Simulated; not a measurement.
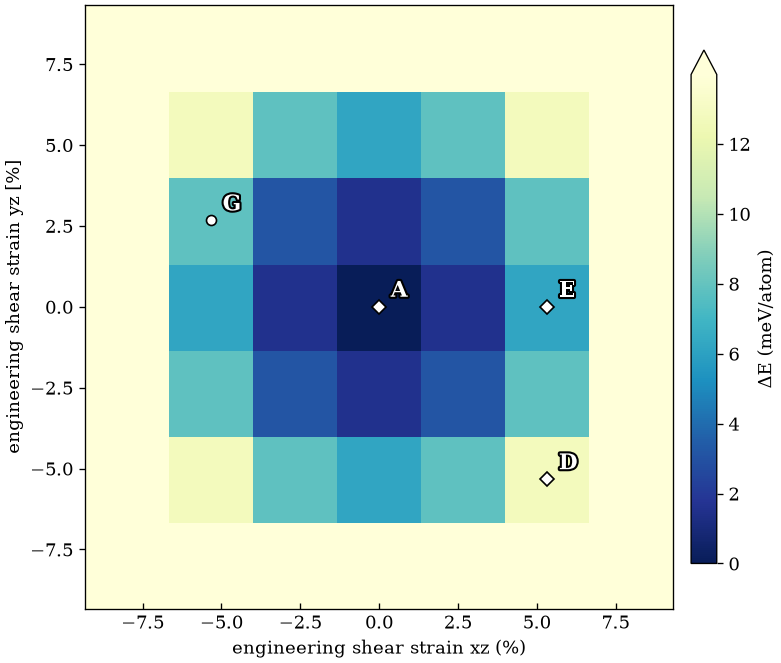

HgPt (P4/mmm, No. 123; 2 atoms in the cell). The energy is mapped over two homogeneous strains (x along [1 0 0], y along [0 1 0], z along [0 0 1] of the conventional cell). The first coordinate is: engineering shear strain xz; the second: engineering shear strain yz. Nothing is relaxed (symmetry fixes all fractional coordinates). Grid: 7 × 7 points; 10 points were computed and 39 follow by symmetry. Points are written as (first, second). Energies: meV/atom, counted from the lowest grid point. The calculation used an electronic-structure code, DFT PBE, scalar-relativistic, plane waves, PAW. Settings: cutoff 420 eV, k-mesh 14×14×12 in the order of the run's cell vectors, gaussian smearing 0.15 eV, no spin polarisation.

In the figure: one coloured cell a grid point, one colour for all values above the top of the scale, lettered points.

What kind of point is each of A, D, E, G: minimum, saddle, maximum or slope?

Answer. A: minimum; D: on a slope; E: on a slope; G: on a slope. (In these two coordinates alone; a stationary point may lie a little off the grid point.)

Which space group has the cell at each letter?

Answer. A: P4/mmm; D: C2/m; E: P2/m; G: P-1.

Rank the lettered points by energy, lowest first.

Answer. A (0.0 meV/atom), E (6.2 meV/atom), G (7.8 meV/atom), D (12.8 meV/atom).

Time and hardware: the run behind this (2 atoms in its input) took 8 min of wall time on one thread of Arm Neoverse N1. Command: `dft run input.yaml --threads 1 --pin off --max-ram 2048MiB --backend cpu --events-out ev --progress --plain --runs-dir out`. The host was shared, and the program was a development build.
